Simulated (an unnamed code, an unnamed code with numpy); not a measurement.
# ZnCdSe2: pressure against V/V0, fitted and tested on a withheld row

System: ZnCdSe2, 1 Zn, 1 Cd and 2 Se in the cell, space group R3m. Cell as run: a = 7.216, b = 7.216, c = 7.216 Å, angles 33.3, 33.3, 33.3°, 4 atoms. From the study “ZnCdSe2: band edges against volume”.

Method: DFT PBEsol, scalar-relativistic, plane waves, PAW (unnamed code). Settings shared by all rows: cutoff 420 eV, 12×12×12 k-mesh. A parabola through the 4 points from -2.9 to 4.0 GPa with the conduction minimum at Γ gives a gap of 0.63 eV and a slope of 38 meV/GPa at zero pressure. Semilocal functionals usually give gaps that are too small, and light masses that are too light along with them. Spin–orbit coupling is left out, which can shift and split bands of the heavier elements.

Computed values, one withheld:

```
V/V0  pressure (GPa)
0.85           13.28
 0.9            7.58
0.94            4.03
0.97            1.85
1.03               ?
1.06           -2.89
```

Q: Choose a law, fit it, and give the withheld pressure (V/V0 = 1.03).

**Law.** The bulk modulus is B = −dP/d ln V, and it changes with volume, so the pressure is fitted as a parabola in u = ln(V/0.97). In symbols, P = c0 + c1 u + c2 u², with pressure in GPa.

**Fit.** Least squares on 5 rows gives c0 = 1.7986, c1 = -66.3815 and c2 = 154.281.

```
V/V0          u  computed     fit  computed − fit
0.85   -0.13206     13.28  13.256           0.024
 0.9  -0.074901      7.58   7.636          -0.056
0.94  -0.031416      4.03   4.036          -0.006
0.97          0      1.85   1.799           0.051
1.06   0.088728     -2.89  -2.877          -0.013
```

At V = 0.97, where u = 0, the slope gives B = −dP/d ln V = 66.4 GPa. The fit crosses zero pressure at u = 0.0291, V = 0.9986.

**Prediction.** At V/V0 = 1.03, u = 0.060018, so the law predicts -1.630 GPa. The computed value is -1.57 GPa, 0.060 above the prediction. The row lies between fitted rows, so this is an interpolation. The miss is 1.6 times the rms residual of the fit, 0.036.

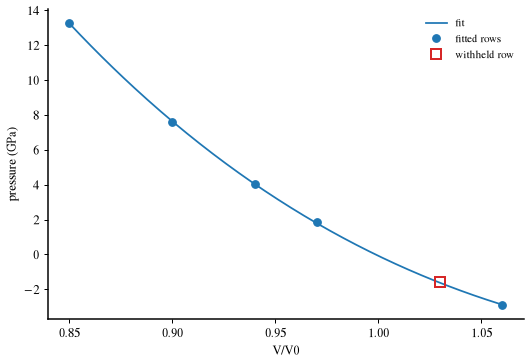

The rows, the fitted law and the withheld row.

Wall times in the study that this comes from, which may hold more runs than are used here (unnamed code, PBEsol, ZnCdSe2, 4 atoms, cutoff 420 eV), all on 4 threads of Intel Xeon Platinum 8559C (Emerald Rapids), shared host:

| run | k-mesh | dense mesh | runs | wall time |
| --- | --- | --- | --- | --- |
| SCF | 6×6×6 | – | 1 | 2.6 s |
| cell relaxation | 12×12×12 | – | 8 | 51 s to 1.7 min each |
| SCF, dense-mesh levels and bands, from a saved state | 12×12×12 | 12×12×12 | 6 | 20 to 22 s each |
| SCF and states at listed k-points, from a saved state | 12×12×12 | – | 6 | 15 to 18 s each |

[Launcher and loader lines and one remark on files are left out of these logs.]

[Logs are printed without paths, hosts, clocks, repeated set-up lines and the standing remarks that a program may print on its own settings, such as how far it seeks lower states.]

[Hosts, paths, dates, database ids (printed as entryN), source tags and the programs' standing remarks are cut or masked in the printed files.]
